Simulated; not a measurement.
# AlMgH₃ (singlet): correlated methods under varied settings at scale of all distances = 1.000

What do other methods and options give for AlMgH₃ (singlet) at this geometry, and how long do they take?

Method: the settings change from run to run; program: unnamed code, Gaussian basis.

23 further runs of the same task are left out: 1 for a known fault of the program, 16 that didn't finish, 6 set aside as unsound or not needed.

## (1) What is computed

The geometry derives from a PBE0/def2-TZVP stationary point (not a proven minimum). All distances are scaled together.

5 atoms, charge 0, spin multiplicity 1.

Atoms are counted from 1 here; the program's logs count them from 0.

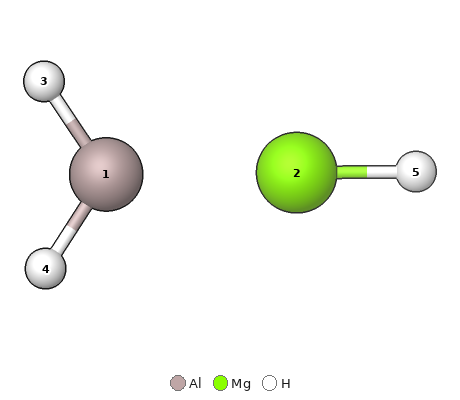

The geometry (aluminium light grey, magnesium green, hydrogen white); atoms are numbered from 1 in the order of the file.

## (2) CASCI(8,7)/6-31G

Contents of in.yaml:

```yaml
crystal:
  periodic: [false, false, false]
  atoms:
    - {symbol: Al, position_ang: [0.000000, 0.000000, 1.276581]}
    - {symbol: Mg, position_ang: [0.000000, 0.000000, -1.464381]}
    - {symbol: H, position_ang: [0.000000, 1.336907, 2.159370]}
    - {symbol: H, position_ang: [0.000000, -1.336907, 2.159370]}
    - {symbol: H, position_ang: [0.000000, 0.000000, -3.180119]}
basis:
  gaussian: {orbitals: 6-31G}
correlation: {active_space: {window: {electrons: 8, orbitals: 7}, fixed_orbitals: true, states: [{multiplicity: 1, weights: [1, 1]}], root: 0}}
scf: {lower_state_search: off}
```

The run is started by

```bash
$ dft run in.yaml --threads 1 --pin off --events-out ev --progress --plain --max-ram 2393MiB
```

Log:

```text
Functional definition: HF
  name "HF"
  cite "Fock, Z. Phys. 61, 126 (1930) doi:10.1007/BF01340294"
  parent pbe
  exchange = exact_x
  correlation = 0
these checks for a lower state are left out or cut short: stability, starts, cluster_reference, orbital_swaps, neighbouring_geometries, increment
659 factors; integrals over basis functions are off by at most 1.4e-7 eV
mean field evaluation 1: about -12058.6646 eV, gradient 9.1e0 eV
mean field evaluation 2: about -12058.6962 eV, gradient 9.1e0 eV
mean field evaluation 4: about -12059.4231 eV, gradient 4.3e-1 eV
mean field evaluation 8: about -12059.4246 eV, gradient 2.2e-4 eV
mean field -12059.42457127 eV, -443.1756788226 hartree, gradient 1.5e-6 eV, S^2 0.000000; 0 other end points of the search recorded, 0 dependent functions left out
reference -12059.42457127 eV, -443.1756788226 hartree; 14, 14 occupied and 18, 18 virtual orbitals, 659 factors
state -12059.54041769 eV, -443.1799361000 hartree
state -12056.03222369 eV, -443.0510123485 hartree
Total energy: -12059.54041769 eV, -443.1799361000 hartree
Checks for a lower state left out: stability, starts, cluster_reference, orbital_swaps, neighbouring_geometries, increment
```

Wall time 0.33 s (1 thread of Arm Neoverse V1, shared host).

From the report: 321 determinants; active occupations (of the averaged states) 2.00, 2.00, 1.99, 1.50, 0.50, 0.01, 0.00.

## (3) CASCI(6,5)/6-31G

Edit in.yaml of step 2 so:

```diff
@@ -10,3 +10,4 @@
   gaussian: {orbitals: 6-31G}
-correlation: {active_space: {window: {electrons: 8, orbitals: 7}, fixed_orbitals: true, states: [{multiplicity: 1, weights: [1, 1]}], root: 0}}
-scf: {lower_state_search: off}
+correlation: {active_space: {window: {electrons: 6, orbitals: 5}, fixed_orbitals: true, states: [{multiplicity: 1, weights: [1, 1, 0.5, 1]}]}}
+accuracy: high
+output: {forces: true}
```

The command is unchanged.

Log:

```text
Functional definition: HF
  name "HF"
  cite "Fock, Z. Phys. 61, 126 (1930) doi:10.1007/BF01340294"
  parent pbe
  exchange = exact_x
  correlation = 0
712 factors; integrals over basis functions are off by at most 3.8e-9 eV
mean field evaluation 1: about -12058.6644 eV, gradient 9.1e0 eV
mean field evaluation 2: about -12058.6961 eV, gradient 9.1e0 eV
mean field evaluation 4: about -12059.4232 eV, gradient 4.3e-1 eV
mean field evaluation 8: about -12059.4246 eV, gradient 2.2e-4 eV
mean field -12059.42457129 eV, -443.1756788233 hartree, gradient 2.7e-8 eV, S^2 0.000000; 0 other end points of the search recorded, 0 dependent functions left out
reference -12059.42457129 eV, -443.1756788233 hartree; 14, 14 occupied and 18, 18 virtual orbitals, 712 factors
state -12059.48250218 eV, -443.1778077442 hartree
state -12055.80055687 eV, -443.0424987497 hartree
state -12054.50738797 eV, -442.9949756693 hartree
state -12053.23192615 eV, -442.9481033120 hartree
the calculation of the forces begins
Total energy: -12055.93390834 eV, -443.0473993259 hartree
Atom 0 at     0.000000     0.000000     1.276581 Å, force     0.000000    -0.000000    -0.627402 eV/Å
Atom 1 at     0.000000     0.000000    -1.464381 Å, force    -0.000000     0.000000     0.159998 eV/Å
Atom 2 at     0.000000     1.336907     2.159370 Å, force     0.000000     0.458002     0.322225 eV/Å
Atom 3 at     0.000000    -1.336907     2.159370 Å, force    -0.000000    -0.458002     0.322225 eV/Å
Atom 4 at     0.000000     0.000000    -3.180119 Å, force     0.000000    -0.000000    -0.177047 eV/Å
Dipole moment:    -0.000000     0.000000    -0.229267 e Å
```

Wall time 0.99 s (1 thread of Arm Neoverse V1, shared host).

From the report: 28 determinants; active occupations (of the averaged states) 1.99, 1.71, 1.57, 0.57, 0.15.

## (4) CASSCF(2,8)/cc-pVDZ

Edit in.yaml of step 3 so:

```diff
@@ -9,5 +9,4 @@
 basis:
-  gaussian: {orbitals: 6-31G}
-correlation: {active_space: {window: {electrons: 6, orbitals: 5}, fixed_orbitals: true, states: [{multiplicity: 1, weights: [1, 1, 0.5, 1]}]}}
-accuracy: high
-output: {forces: true}
+  gaussian: {orbitals: cc-pVDZ}
+correlation: {active_space: {window: {electrons: 2, orbitals: 8}}}
+scf: {lower_state_search: off}
```

Same command.

Log:

```text
Functional definition: HF
  name "HF"
  cite "Fock, Z. Phys. 61, 126 (1930) doi:10.1007/BF01340294"
  parent pbe
  exchange = exact_x
  correlation = 0
these checks for a lower state are left out or cut short: stability, starts, cluster_reference, orbital_swaps, neighbouring_geometries, increment
472 factors; integrals over basis functions are off by at most 1.0e-3 eV
mean field evaluation 1: about -12059.9973 eV, gradient 1.0e1 eV
mean field evaluation 2: about -12060.0241 eV, gradient 1.0e1 eV
mean field evaluation 4: about -12060.8707 eV, gradient 5.0e-1 eV
mean field evaluation 8: about -12060.8726 eV, gradient 9.4e-5 eV
mean field -12060.87260873 eV, -443.2288932177 hartree, gradient 7.8e-7 eV, S^2 0.000000; 0 other end points of the search recorded, 0 dependent functions left out
reference -12060.87260873 eV, -443.2288932177 hartree; 14, 14 occupied and 37, 37 virtual orbitals, 472 factors
state -12061.62780250 eV, -443.2566460769 hartree
Total energy: -12061.62780250 eV, -443.2566460769 hartree
Checks for a lower state left out: stability, starts, cluster_reference, orbital_swaps, neighbouring_geometries, increment
```

It took 2.3 s on 1 thread of Arm Neoverse V1, shared host.

From the report: 64 determinants; active occupations 1.92, 0.04, 0.02, 0.02, 0.01, 0.00, 0.00, 0.00.

## (5) CASSCF(6,5)/6-31G

Edit in.yaml of step 4 so:

```diff
@@ -9,4 +9,4 @@
 basis:
-  gaussian: {orbitals: cc-pVDZ}
-correlation: {active_space: {window: {electrons: 2, orbitals: 8}}}
-scf: {lower_state_search: off}
+  gaussian: {orbitals: 6-31G, point_charges: [{charge: 1.00, position_ang: [3.911, -0.060, -0.579]}]}
+correlation: {active_space: {window: {electrons: 6, orbitals: 5}, states: [{multiplicity: 1, weights: [1, 1]}, {multiplicity: 3, weights: [1]}]}}
+output: {forces: true}
```

Same command.

Log:

```text
Functional definition: HF
  name "HF"
  cite "Fock, Z. Phys. 61, 126 (1930) doi:10.1007/BF01340294"
  parent pbe
  exchange = exact_x
  correlation = 0
659 factors; integrals over basis functions are off by at most 1.4e-7 eV
mean field evaluation 1: about -12058.4033 eV, gradient 9.0e0 eV
mean field evaluation 2: about -12058.4363 eV, gradient 9.1e0 eV
mean field evaluation 4: about -12059.1441 eV, gradient 4.3e-1 eV
mean field evaluation 8: about -12059.1455 eV, gradient 2.3e-4 eV
mean field -12059.14553123 eV, -443.1654242902 hartree, gradient 2.0e-6 eV, S^2 0.000000; 0 other end points of the search recorded, 0 dependent functions left out
reference -12059.14553123 eV, -443.1654242902 hartree; 14, 14 occupied and 18, 18 virtual orbitals, 659 factors
state -12059.62056989 eV, -443.1828816389 hartree
state -12056.84280707 eV, -443.0808007383 hartree
state -12057.82915455 eV, -443.1170483397 hartree
the calculation of the forces begins
Total energy: -12058.09751050 eV, -443.1269102390 hartree
Atom 0 at     0.000000     0.000000     1.276581 Å, force    -0.244062     0.003217     1.094020 eV/Å
Atom 1 at     0.000000     0.000000    -1.464381 Å, force     0.011258     0.001095     0.156167 eV/Å
Atom 2 at     0.000000     1.336907     2.159370 Å, force     0.132906     0.295494    -0.427580 eV/Å
Atom 3 at     0.000000    -1.336907     2.159370 Å, force     0.132417    -0.299758    -0.427001 eV/Å
Atom 4 at     0.000000     0.000000    -3.180119 Å, force     0.112369    -0.002438    -0.388300 eV/Å
Dipole moment:    -0.556812     0.007379    -0.113794 e Å
```

It took 1.4 s on 1 thread of Arm Neoverse V1, shared host.

From the report: 100 determinants; active occupations (of the averaged states) 2.00, 1.94, 1.33, 0.67, 0.05.

## (6) NEVPT4(SD)(12,8)/STO-3G

Contents of in.yaml:

```yaml
crystal:
  periodic: [false, false, false]
  atoms:
    - {symbol: Al, position_ang: [0.000000, 0.000000, 1.276581]}
    - {symbol: Mg, position_ang: [0.000000, 0.000000, -1.464381]}
    - {symbol: H, position_ang: [0.000000, 1.336907, 2.159370]}
    - {symbol: H, position_ang: [0.000000, -1.336907, 2.159370]}
    - {symbol: H, position_ang: [0.000000, 0.000000, -3.180119]}
basis:
  gaussian: {orbitals: STO-3G}
correlation: {method: fic_nevpt4_sd, electrons: all, active_space: {window: {electrons: 12, orbitals: 8}}}
accuracy: high
```

The command is unchanged.

Log:

```text
Functional definition: HF
  name "HF"
  cite "Fock, Z. Phys. 61, 126 (1930) doi:10.1007/BF01340294"
  parent pbe
  exchange = exact_x
  correlation = 0
349 factors; integrals over basis functions are off by at most 8.9e-9 eV
mean field evaluation 1: about -11909.8859 eV, gradient 1.7e1 eV
mean field evaluation 2: about -11909.9027 eV, gradient 1.7e1 eV
mean field evaluation 4: about -11911.9013 eV, gradient 1.1e0 eV
mean field evaluation 8: about -11911.9077 eV, gradient 2.2e-4 eV
mean field -11911.90772093 eV, -437.7545345633 hartree, gradient 1.2e-8 eV, S^2 0.000000; 0 other end points of the search recorded, 0 dependent functions left out
reference -11911.90772093 eV, -437.7545345633 hartree; 14, 14 occupied and 7, 7 virtual orbitals, 349 factors
state -11912.85244489 eV, -437.7892525283 hartree
state -11912.85244489 eV, -437.7892525283 hartree; corrected -11914.53210068 eV, -437.8509787401 hartree
WARN: 1 active orbitals are nearly empty or full. The corrections depend on them more than the energy does, and are more stable in an active space without them
Total energy: -11914.53210068 eV, -437.8509787401 hartree
```

Wall time 3.4 s (1 thread of Arm Neoverse V1, shared host); peak memory 0.26 GiB.

From the report: 784 determinants; active occupations 2.00, 2.00, 2.00, 2.00, 1.98, 1.95, 0.05, 0.02. The report marks this result as in doubt.

## (7) The runs in one table

 † marks a result that the program doubts.

```csv
level,correlated,functions,energy (eV),time
"CASCI(8,7)/6-31G (lowest root of an average)",,32,-12059.5404,0.33 s
"CASCI(6,5)/6-31G (mean of several states)",,32,-12055.9339,0.99 s
"CASSCF(2,8)/cc-pVDZ",,51,-12061.6278,2.3 s
"CASSCF(6,5)/6-31G (mean of several states, beside a point charge)",,32,-12058.0975,1.4 s
"NEVPT4(SD)(12,8)/STO-3G †",all,21,-11914.5321,3.4 s
```

## (8) Outcome

```
quantity                                                 value
    runs                                                     5
quickest  CASCI(8,7)/6-31G (lowest root of an average), 0.33 s
 slowest                      NEVPT4(SD)(12,8)/STO-3G †, 3.4 s
```

**Reading.** Total energies in different bases, with other cores or another treatment of relativity can't be set against each other. NEVPT4(SD)(12,8)/STO-3G † took 10 times as long as CASCI(8,7)/6-31G (lowest root of an average); the jobs differ in more than the method.
